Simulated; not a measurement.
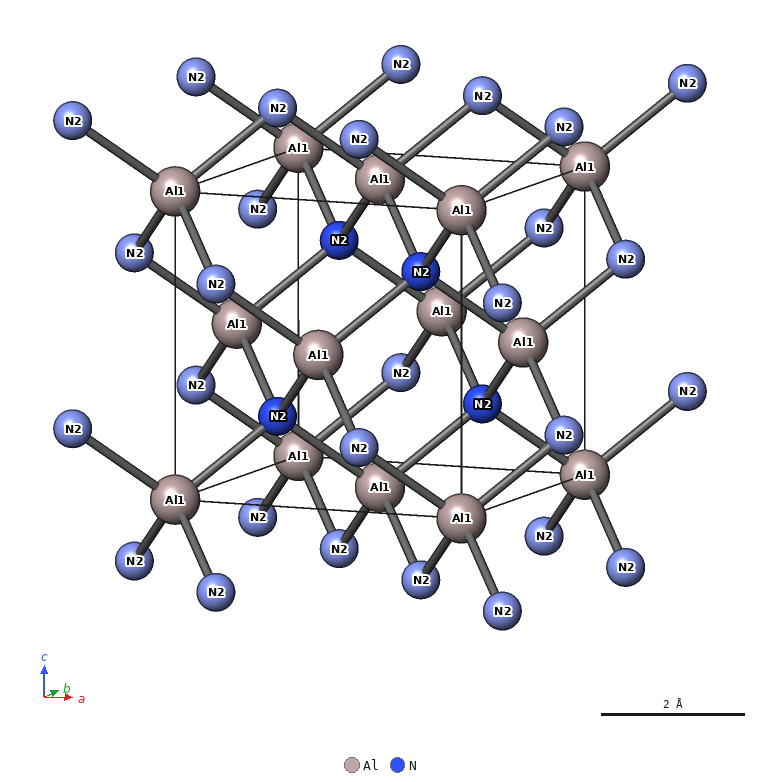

The input geometry (ball-and-stick view of the cell 4 times as large as that of the calculation, set on its symmetry axes, seen slightly off an axis; neighbours outside the cell are drawn fainter; atoms are numbered from 1 in the order of the input).

## Run report: AlN, geometry relaxation

- system: AlN (F-43m, 2 atoms in the cell)
- method: DFT PBEsol, scalar-relativistic, plane waves, PAW, no spin polarisation

The structure derives from a Materials Project entry. It belongs to a series of runs on one base structure; here: relaxed at -1 GPa. Figures and captions count atoms from 1; the log counts them from 0 in places.

## The input
```yaml
crystal:
  lattice:
    - [0.0, 2.1888400058, 2.1888400058]
    - [2.1888400058, 0.0, 2.1888400058]
    - [2.1888400058, 2.1888400058, 0.0]
  atoms:
    - { symbol: Al, position: [0.0, 0.0, 0.0] }
    - { symbol: "N", position: [0.75, 0.75, 0.75] }
basis:
  ecutwfc: 420
kpoints:
  mp_grid: { grid: [10, 10, 10] }
hamiltonian:
  xc: pbesol
scf:
  occupations: { method: fixed }
output:
  forces: true
  stress: true
  eigenvalues: true
relax:
  adjacent_minimum: "off"
  f_tol: 0.001
  max_steps: 60
  cell: { stress_tol: 0.02, p_target: -1.0 }
```

Launch command:
```bash
dft run input.yaml --threads 1 --pin off --max-ram 3072MiB --backend cpu --events-out ev --progress --plain --runs-dir out
```

## Log
```
Engine: dft, aarch64-unknown-linux-gnu
Pseudopotentials: kind: paw
Pseudopotential: Al, paw, valence charge 3, recommended cutoff 420 eV (normal), Al.paw
Pseudopotential: N, paw, valence charge 5, recommended cutoff 420 eV (normal), N.paw
Functional definition: PBEsol
  exchange = pbesol_x
  correlation = pbesol_c
Crystal: 2 atoms, lattice volume = 20.974 Å³
Basis set: ecut = 420 eV, 411 PW (Γ), exchange–correlation on 48×48×48 points (8 copies of the dense FFT grid, shifted against one another)
Bands: 8, of which v1, the nominal top of the filled ones, is band 4 counted from 1 (3 counted from 0)
Symmetry: 24 space group operations
Space group: F-43m (ITA 216), of the structure as read, at distance tolerance 2.8e-5 Å
k-points: 47 of 1000 (time reversal used)
Non-local potential: Al, projectors of the file, l = 0: 2, l = 1: 2, l = 2: 1
Non-local potential: N, projectors of the file, l = 0: 2, l = 1: 2, l = 2: 1
PAW form: soft (Blöchl's): semilocal exchange-correlation on the pseudo side does not see the compensation charge
PAW frozen core: Al, regenerated for the run's functional, and the local potential with it (the file was generated under x = pbe(κ = 0.804, μ = 0.2195149727645171), c = pbe(β = 0.06672455060314922))
PAW frozen core: N, regenerated for the run's functional, and the local potential with it (the file was generated under x = pbe(κ = 0.804, μ = 0.2195149727645171), c = pbe(β = 0.06672455060314922))
PAW one-centre angular grid: Al, 110 points (default); XC on 64 Gauss nodes
PAW one-centre angular grid: N, 110 points (default); XC on 64 Gauss nodes
Initial density: superposition of atomic densities (neutral atoms: chi_scale 0, normalization atom), corrected by the library's trained network
Initial wavefunctions: pseudopotential atomic-orbital guess
Functional: x = pbesol(κ = 0.804, μ = 0.12345679012345678), c = pbesol(β = 0.046)
SCF iter   1: F=—  HF=-905.920096 eV  |F-HF|=—  |Δ(HF+E_count)|=         —  Δρ=9.92e-3  dr2=2.21e-2  ethr=1.77e-3  ⟨swp⟩=4.6  Hψ=2492  notcnv=0  defer=12
preconditioner: auto → none  [insulator: Δε(μ)=3.046 eV  Ē_g=15.173 eV  n_scr=0 (ndim 8)  ℏωp=22.9 eV  f_vac=0.000  ε∞_Penn≈3.3]
SCF iter   2: F=—  HF=-905.914645 eV  |F-HF|=—  |Δ(HF+E_count)|=   5.45e-3  Δρ=4.27e-3  dr2=2.98e-3  ethr=2.76e-4  ⟨swp⟩=2.6  Hψ=944  notcnv=0  defer=89
SCF iter   3: F=—  HF=-905.913724 eV  |F-HF|=—  |Δ(HF+E_count)|=   9.21e-4  Δρ=6.16e-4  dr2=4.36e-5  ethr=3.73e-5  ⟨swp⟩=2.5  Hψ=612  notcnv=0  defer=85
SCF iter   4: F=—  HF=-905.913754 eV  |F-HF|=—  |Δ(HF+E_count)|=   3.05e-5  Δρ=5.31e-5  dr2=1.96e-7  ethr=5.45e-7  ⟨swp⟩=2.0  Hψ=513  notcnv=0  defer=2
iter 5 did not close the SCF: its close was put off for the readings that it lacked (scf_convergence_deferred on its scf_iter line)
SCF iter   5: F=-905.913754 eV  HF=-905.913754 eV  |F-HF|=1.45e-9  |Δ(HF+E_count)|=   1.12e-7  Δρ=4.94e-6  dr2=1.80e-9  ethr=2.45e-9  ⟨swp⟩=2.4  Hψ=563  notcnv=0  defer=2
SCF iter   6: F=-905.913754 eV  HF=-905.913754 eV  |F-HF|=1.82e-11  |Δ(HF+E_count)|=   1.50e-9  Δρ=4.50e-7  dr2=1.48e-11  ethr=2.25e-11  ⟨swp⟩=3.1  Hψ=1924  notcnv=0
SCF 1 converged in 6 iterations: F = -905.913754 eV  dr2 = 1.48e-11
  greatest PAW one-centre occupation: 0.785 electrons in one spin orbital (limit 2), on the N atom at site 1 (counted from 0), in its partial waves of l = 0
relax step   1: F+E_penalty+E_count = -905.91375433 eV  Δ(F+E_penalty+E_count) = +0.000e0 eV  max|allowed force component| = 1.989e-16 eV/Å  Δτ_max = 0.0000 Å  P = +0.001 GPa  Ω = 20.974 Å³  (6 SCF iters, dr2 threshold 1.00e-7 eV, accepted)
Crystal: 2 atoms, lattice volume = 21.026 Å³
Initial density: handed on by an earlier stage of this run
Initial wavefunctions: those handed on with the density
iter 1 solved again at ethr=9.59e-7 eV; its pass at ethr=3.10e-3 eV (dr2=7.68e-5 eV) is discarded
SCF iter   1: F=—  HF=-905.913495 eV  |F-HF|=—  |Δ(HF+E_count)|=         —  Δρ=5.66e-4  dr2=7.76e-5  ethr=9.59e-7  ⟨swp⟩=1.0  Hψ=2623  notcnv=0
preconditioner: auto → none  [insulator: Δε(μ)=3.183 eV  Ē_g=15.213 eV  n_scr=0 (ndim 8)  ℏωp=22.9 eV  f_vac=0.000  ε∞_Penn≈3.3]
SCF iter   2: F=—  HF=-905.913506 eV  |F-HF|=—  |Δ(HF+E_count)|=   1.14e-5  Δρ=2.70e-4  dr2=1.09e-5  ethr=9.59e-7  ⟨swp⟩=2.3  Hψ=549  notcnv=0  defer=23
SCF iter   3: F=—  HF=-905.913503 eV  |F-HF|=—  |Δ(HF+E_count)|=   3.42e-6  Δρ=5.15e-5  dr2=3.88e-7  ethr=1.36e-7  ⟨swp⟩=2.5  Hψ=536  notcnv=0
SCF iter   4: F=-905.913503 eV  HF=-905.913503 eV  |F-HF|=4.95e-10  |Δ(HF+E_count)|=   1.72e-7  Δρ=3.79e-6  dr2=1.40e-9  ethr=2.50e-9  ⟨swp⟩=6.1  Hψ=2138  notcnv=0
SCF 2 converged in 4 iterations: F = -905.913503 eV  dr2 = 1.40e-9
relax step   2: F+E_penalty+E_count = -905.91350255 eV  Δ(F+E_penalty+E_count) = +2.518e-4 eV  max|allowed force component| = 5.320e-17 eV/Å  Δτ_max = 0.0000 Å  P = -0.507 GPa  Ω = 21.026 Å³  energy of the carried Pulay correction = -1.694e-4 eV  (4 SCF iters, dr2 threshold 2.00e-7 eV, accepted)
Crystal: 2 atoms, lattice volume = 21.076 Å³
iter 1 solved again at ethr=9.03e-7 eV; its pass at ethr=3.10e-3 eV (dr2=7.23e-5 eV) is discarded
SCF iter   1: F=—  HF=-905.913090 eV  |F-HF|=—  |Δ(HF+E_count)|=         —  Δρ=5.48e-4  dr2=7.31e-5  ethr=9.03e-7  ⟨swp⟩=1.0  Hψ=2624  notcnv=0
preconditioner: auto → none  [insulator: Δε(μ)=3.182 eV  Ē_g=15.190 eV  n_scr=0 (ndim 8)  ℏωp=22.9 eV  f_vac=0.000  ε∞_Penn≈3.3]
SCF iter   2: F=—  HF=-905.913103 eV  |F-HF|=—  |Δ(HF+E_count)|=   1.29e-5  Δρ=2.63e-4  dr2=1.04e-5  ethr=9.03e-7  ⟨swp⟩=2.2  Hψ=548  notcnv=0  defer=19
SCF iter   3: F=—  HF=-905.913100 eV  |F-HF|=—  |Δ(HF+E_count)|=   3.24e-6  Δρ=5.08e-5  dr2=3.78e-7  ethr=1.29e-7  ⟨swp⟩=2.5  Hψ=538  notcnv=0
SCF iter   4: F=-905.913100 eV  HF=-905.913100 eV  |F-HF|=5.20e-10  |Δ(HF+E_count)|=   1.60e-7  Δρ=3.75e-6  dr2=1.38e-9  ethr=2.50e-9  ⟨swp⟩=6.0  Hψ=2126  notcnv=0
SCF 3 converged in 4 iterations: F = -905.913100 eV  dr2 = 1.38e-9
relax step   3: F+E_penalty+E_count = -905.91309996 eV  Δ(F+E_penalty+E_count) = +4.026e-4 eV  max|allowed force component| = 5.551e-17 eV/Å  Δτ_max = 0.0000 Å  P = -0.997 GPa  Ω = 21.076 Å³  energy of the carried Pulay correction = -3.340e-4 eV  (4 SCF iters, dr2 threshold 2.00e-7 eV, accepted)
Initial wavefunctions: pseudopotential atomic-orbital guess (no wavefunctions were taken with the density)
iter 1 solved again at ethr=5.31e-8 eV; its pass at ethr=3.10e-3 eV (dr2=4.25e-6 eV) is discarded
SCF iter   1: F=—  HF=-905.913437 eV  |F-HF|=—  |Δ(HF+E_count)|=         —  Δρ=3.14e-5  dr2=3.36e-8  ethr=5.31e-8  ⟨swp⟩=2.9  Hψ=3510  notcnv=0  defer=37
preconditioner: auto → none  [insulator: Δε(μ)=3.190 eV  Ē_g=15.194 eV  n_scr=0 (ndim 8)  ℏωp=22.9 eV  f_vac=0.000  ε∞_Penn≈3.3]
SCF iter   2: F=—  HF=-905.913468 eV  |F-HF|=—  |Δ(HF+E_count)|=   3.14e-5  Δρ=1.48e-5  dr2=8.29e-9  ethr=4.20e-10  ⟨swp⟩=2.0  Hψ=564  notcnv=0  defer=8
SCF iter   3: F=—  HF=-905.913468 eV  |F-HF|=—  |Δ(HF+E_count)|=   1.15e-8  Δρ=5.61e-6  dr2=1.95e-9  ethr=1.04e-10  ⟨swp⟩=2.5  Hψ=551  notcnv=0  defer=8
SCF iter   4: F=—  HF=-905.913468 eV  |F-HF|=—  |Δ(HF+E_count)|=   1.04e-9  Δρ=5.43e-7  dr2=1.83e-11  ethr=2.44e-11  ⟨swp⟩=2.2  Hψ=543  notcnv=0  defer=8
SCF iter   5: F=-905.913468 eV  HF=-905.913468 eV  |F-HF|=5.68e-13  |Δ(HF+E_count)|=  1.69e-11  Δρ=9.20e-8  dr2=7.87e-13  ethr=1.00e-12  ⟨swp⟩=6.3  Hψ=1913  notcnv=0
SCF 4 converged in 5 iterations: F = -905.913468 eV  dr2 = 7.87e-13
relax step   4: F+E_penalty+E_count = -905.91346807 eV  Δ(F+E_penalty+E_count) = -3.681e-4 eV  max|allowed force component| = 4.857e-17 eV/Å  Δτ_max = 0.0000 Å  P = -0.967 GPa  Ω = 21.076 Å³  stress off target by 3.25e-2 GPa  SCF on the basis re-selected at this cell (its energy is not comparable with the rows above)  (5 SCF iters)
basis re-selected at this cell: Δ(F+E_penalty+E_count) = -3.681e-4 eV, ΔP = +0.029 GPa vs the last step (what re-selecting the basis moved, of the pressure what is left beyond the Pulay correction that the steps carried, after the strain that the cell walked since its last selection, with what the two solves' SCF thresholds leave and, on support functions, any second-order correction that the steps lacked; it is no measure of the basis error at this ecutwfc). This SCF's stress stands 3.25e-2 GPa from its target on what of the cell is left free (relax.cell.stress_tol is 2.00e-2 GPa) and its largest allowed force component is 4.86e-17 eV/Å (relax.f_tol is 1.00e-3 eV/Å): not within both, so this SCF does not close the relaxation
Crystal: 2 atoms, lattice volume = 21.080 Å³
iter 1 solved again at ethr=4.07e-9 eV; its pass at ethr=3.10e-3 eV (dr2=3.25e-7 eV) is discarded
SCF iter   1: F=—  HF=-905.913405 eV  |F-HF|=—  |Δ(HF+E_count)|=         —  Δρ=3.67e-5  dr2=3.28e-7  ethr=4.07e-9  ⟨swp⟩=1.0  Hψ=2624  notcnv=0
preconditioner: auto → none  [insulator: Δε(μ)=3.189 eV  Ē_g=15.192 eV  n_scr=0 (ndim 8)  ℏωp=22.9 eV  f_vac=0.000  ε∞_Penn≈3.3]
SCF iter   2: F=—  HF=-905.913436 eV  |F-HF|=—  |Δ(HF+E_count)|=   3.15e-5  Δρ=1.77e-5  dr2=4.84e-8  ethr=4.07e-9  ⟨swp⟩=2.2  Hψ=541  notcnv=0
SCF iter   3: F=-905.913436 eV  HF=-905.913436 eV  |F-HF|=8.26e-10  |Δ(HF+E_count)|=   1.53e-8  Δρ=3.22e-6  dr2=1.52e-9  ethr=3.30e-11  ⟨swp⟩=3.6  Hψ=1881  notcnv=0
SCF 5 converged in 3 iterations: F = -905.913436 eV  dr2 = 1.52e-9
relax step   5: F+E_penalty+E_count = -905.91343640 eV  Δ(F+E_penalty+E_count) = +3.166e-5 eV  max|allowed force component| = 3.469e-17 eV/Å  Δτ_max = 0.0000 Å  P = -0.999 GPa  Ω = 21.080 Å³  energy of the carried Pulay correction = -1.095e-5 eV  (3 SCF iters, dr2 threshold 2.64e-9 eV, accepted)
iter 1 solved again at ethr=4.92e-8 eV; its pass at ethr=3.10e-3 eV (dr2=3.94e-6 eV) is discarded
SCF iter   1: F=—  HF=-905.913405 eV  |F-HF|=—  |Δ(HF+E_count)|=         —  Δρ=3.69e-6  dr2=2.01e-9  ethr=4.92e-8  ⟨swp⟩=2.9  Hψ=3507  notcnv=0  defer=37
preconditioner: auto → none  [insulator: Δε(μ)=3.190 eV  Ē_g=15.192 eV  n_scr=0 (ndim 8)  ℏωp=22.9 eV  f_vac=0.000  ε∞_Penn≈3.3]
SCF iter   2: F=—  HF=-905.913436 eV  |F-HF|=—  |Δ(HF+E_count)|=   3.12e-5  Δρ=1.86e-6  dr2=3.64e-10  ethr=2.51e-11  ⟨swp⟩=2.0  Hψ=564  notcnv=0  defer=8
SCF iter   3: F=—  HF=-905.913436 eV  |F-HF|=—  |Δ(HF+E_count)|=  2.08e-11  Δρ=1.57e-6  dr2=5.52e-10  ethr=4.55e-12  ⟨swp⟩=2.0  Hψ=557  notcnv=0  defer=8
SCF iter   4: F=-905.913436 eV  HF=-905.913436 eV  |F-HF|=1.71e-12  |Δ(HF+E_count)|=  1.62e-10  Δρ=1.27e-7  dr2=2.92e-12  ethr=1.00e-12  ⟨swp⟩=4.9  Hψ=2241  notcnv=0
SCF 6 converged in 4 iterations: F = -905.913436 eV  dr2 = 2.92e-12
relax step   6: F+E_penalty+E_count = -905.91343640 eV  Δ(F+E_penalty+E_count) = -9.879e-11 eV  max|allowed force component| = 4.626e-17 eV/Å  Δτ_max = 0.0000 Å  P = -0.999 GPa  Ω = 21.080 Å³  stress off target by 8.39e-4 GPa  SCF on the basis re-selected at this cell (its energy is not comparable with the rows above)  (4 SCF iters)
```

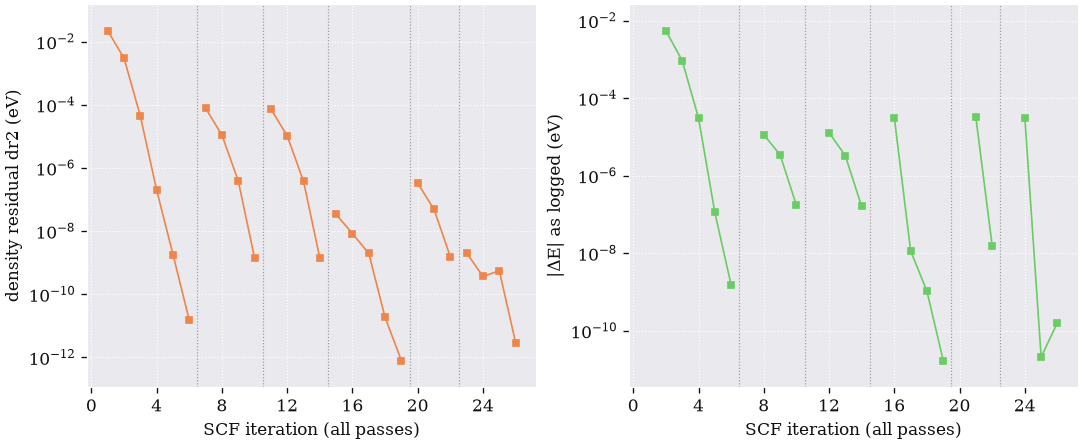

Convergence of the self-consistent field: density residual dr2 and size of the energy change against the SCF iteration. The dotted lines part the SCF passes of the relaxation: geometry steps, rejected trials and re-solves on a re-selected basis. The 6 passes take 3 to 6 iterations each, 26 in all.

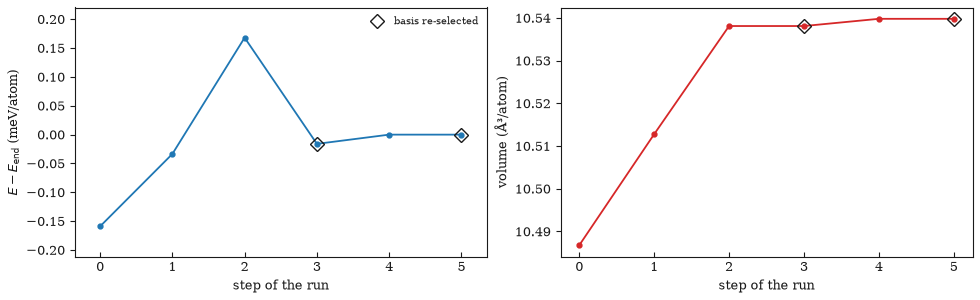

Progress of the relaxation, step by step (the first geometry is step 0 here and step 1 in the log). The atoms keep their places relative to the cell (all moves are under 0.005 Å). The volume changes by +0.5 %, with a = b = c 4.378 → 4.385 Å (+0.2 %). The space group stays F-43m (No. 216). After 3 geometry steps the energy has risen by 0.2 meV per atom. With the target pressure of -1 GPa, the enthalpy E + pV changes by −0.2 meV per atom. All forces vanish by symmetry, so only the cell relaxes. Pressure: 0.00 GPa at the start and −1.00 GPa at the end. The basis was re-selected once at an unchanged geometry, which shifts the energy a little without any move. The energy change given includes the shifts at the re-selections in mid-walk, which come without any move. A last SCF at the same geometry on a re-selected plane-wave basis shifts the energy by next to nothing (0.0 meV per atom).

```
basis re-selected at this cell: Δ(F+E_penalty+E_count) = -9.879e-11 eV, ΔP = +0.000 GPa vs the last step (what re-selecting the basis moved, of the pressure what is left beyond the Pulay correction that the steps carried, after the strain that the cell walked since its last selection, with what the two solves' SCF thresholds leave and, on support functions, any second-order correction that the steps lacked; it is no measure of the basis error at this ecutwfc). This SCF's stress stands 8.39e-4 GPa from its target on what of the cell is left free (relax.cell.stress_tol is 2.00e-2 GPa) and its largest allowed force component is 4.63e-17 eV/Å (relax.f_tol is 1.00e-3 eV/Å): within both
SCF converged after 4 iterations
Free energy (F): -905.913436 eV
Harris-Foulkes:  -905.913436 eV  (|F-HF|=1.71e-12)
Internal energy: -905.913436 eV  (E = F + TS)
E sigma→0 (E₀):  -905.913436 eV
Fermi energy:    6.750852 eV
--- Per-component energies (eV) ---
  E_band       = 13.734298
  E_kinetic    = 158.312314
  E_local      = -222.734538  (includes V_loc(G=0)·N_el)
  E_nonlocal   = 55.634786
  E_hartree    = 76.520655
  E_xc         = -100.539829
  E_vxc        = -107.267170  (∫ρ·V_xc dr)
  E_paw        = -577.704461  (= ΣΔE_a)
  E_vpaw       = -23.252524  (= ΣTr[D̂ρ^β])
  E_aug_tail   = 0.000095  (compensation charges beyond the density's cutoff)
  E_ewald      = -295.449696
  E_core_change = 0.047238  (= ΣΔE_core)
  E_smearing   = -0.000000  (= −TS)
  E_closure    = 0.000000  (closes the sum)
  Σ components = -905.913436   (vs F -905.913436, Δ=0.00e0)
--- Forces (eV/Å), atoms counted from 1 ---
  atom   1  Al     0.00000000     0.00000000     0.00000000
  atom   2  N     -0.00000000    -0.00000000    -0.00000000
  max |Σ_I F_I| component: 2.54e-17 eV/Å
--- Stress (GPa, compression-positive) ---
       -0.999161      -0.000000      -0.000000
       -0.000000      -0.999161       0.000000
       -0.000000       0.000000      -0.999161
  P = ⅓ Tr σ = -0.9992 GPa (-9.992 kbar)
--- Band table (eV; the first three rows and the last of 47) ---
  k-point 0: bands = ["-8.1311", "6.7509", "6.7509", "6.7509", "10.7656", "19.1051", "19.1051", "19.1051"]
  k-point 1: bands = ["-7.9852", "5.9299", "6.6991", "6.6991", "11.4350", "18.7158", "19.2370", "19.2370"]
  k-point 2: bands = ["-7.5699", "4.3239", "6.5702", "6.5702", "12.5583", "17.9175", "19.1676", "19.1676"]
  k-point 46: bands = ["-5.4003", "2.6697", "3.6491", "4.1176", "12.3442", "17.3981", "18.9077", "19.1573"]
--- Relaxed structure (4 steps of the walk, 4 accepted, 2 SCFs on fresh bases) ---
  F+E_penalty+E_count = -905.91343640 eV   max|allowed force component| = 4.626e-17 eV/Å   (the final SCF, on the basis selected at the relaxed cell)
  cell:  # Å, volume = 21.0796 Å³
    - [-5.095372032895584e-35, 2.19252299916303, 2.19252299916303]
    - [2.19252299916303, 6.7513679435866586e-34, 2.19252299916303]
    - [2.19252299916303, 2.19252299916303, 2.152794683898387e-33]
  atoms:
    - { symbol: Al, position: [2.2638736680688666e-34, -2.703816729070104e-34, -2.9237882595707225e-34] }
    - { symbol: N, position: [0.7500000000000001, 0.7500000000000001, 0.7500000000000001] }
```

## Trajectory as extended XYZ (Å, eV, eV/Å), 6 frames, from step=1 to step=6
```
2
Lattice="0.0000 2.1888 2.1888 2.1888 0.0000 2.1888 2.1888 2.1888 0.0000" Properties=species:S:1:pos:R:3:forces:R:3 step=1 energy=-905.91375 pressure_GPa=0.00
Al    0.0000    0.0000    0.0000    0.0000   0.0000   0.0000
N     3.2833    3.2833    3.2833    0.0000   0.0000   0.0000
2
Lattice="0.0000 2.1906 2.1906 2.1906 0.0000 2.1906 2.1906 2.1906 0.0000" Properties=species:S:1:pos:R:3:forces:R:3 step=2 energy=-905.91350 pressure_GPa=-0.51
Al    0.0000    0.0000    0.0000    0.0000   0.0000   0.0000
N     3.2860    3.2860    3.2860    0.0000   0.0000   0.0000
2
Lattice="0.0000 2.1924 2.1924 2.1924 0.0000 2.1924 2.1924 2.1924 0.0000" Properties=species:S:1:pos:R:3:forces:R:3 step=3 energy=-905.91310 pressure_GPa=-1.00
Al    0.0000    0.0000    0.0000    0.0000   0.0000   0.0000
N     3.2886    3.2886    3.2886    0.0000   0.0000   0.0000
2
Lattice="0.0000 2.1924 2.1924 2.1924 0.0000 2.1924 2.1924 2.1924 0.0000" Properties=species:S:1:pos:R:3:forces:R:3 step=4 energy=-905.91347 pressure_GPa=-0.97
Al    0.0000    0.0000    0.0000    0.0000   0.0000   0.0000
N     3.2886    3.2886    3.2886    0.0000   0.0000   0.0000
2
Lattice="0.0000 2.1925 2.1925 2.1925 0.0000 2.1925 2.1925 2.1925 0.0000" Properties=species:S:1:pos:R:3:forces:R:3 step=5 energy=-905.91344 pressure_GPa=-1.00
Al    0.0000    0.0000    0.0000    0.0000   0.0000   0.0000
N     3.2888    3.2888    3.2888    0.0000   0.0000   0.0000
2
Lattice="0.0000 2.1925 2.1925 2.1925 0.0000 2.1925 2.1925 2.1925 0.0000" Properties=species:S:1:pos:R:3:forces:R:3 step=6 energy=-905.91344 pressure_GPa=-1.00
Al    0.0000    0.0000    0.0000    0.0000   0.0000   0.0000
N     3.2888    3.2888    3.2888    0.0000   0.0000   0.0000
```

## Results in brief

| quantity | value |
| --- | --- |
| outcome | converged |
| space group (tolerance 0.01 Å) | F-43m (216) |
| electrons treated | 8 |
| free energy | −905.9134 eV |
| Fermi energy | 6.751 eV |
| gap on the k-point mesh | 3.19 eV |
| pressure | −1.00 GPa |
| final volume | 21.08 Å³ |
| largest force (length of the vector) at the end | under 0.001 eV/Å |
| final cell | a = 3.101 Å, b = 3.101 Å, c = 3.101 Å, α = 60.00°, β = 60.00°, γ = 60.00° |
| hardware | 1 thread of Arm Neoverse V1, 112 GiB of memory available, shared host |
| wall time | 8.2 s |
| peak memory | 0.27 GiB |
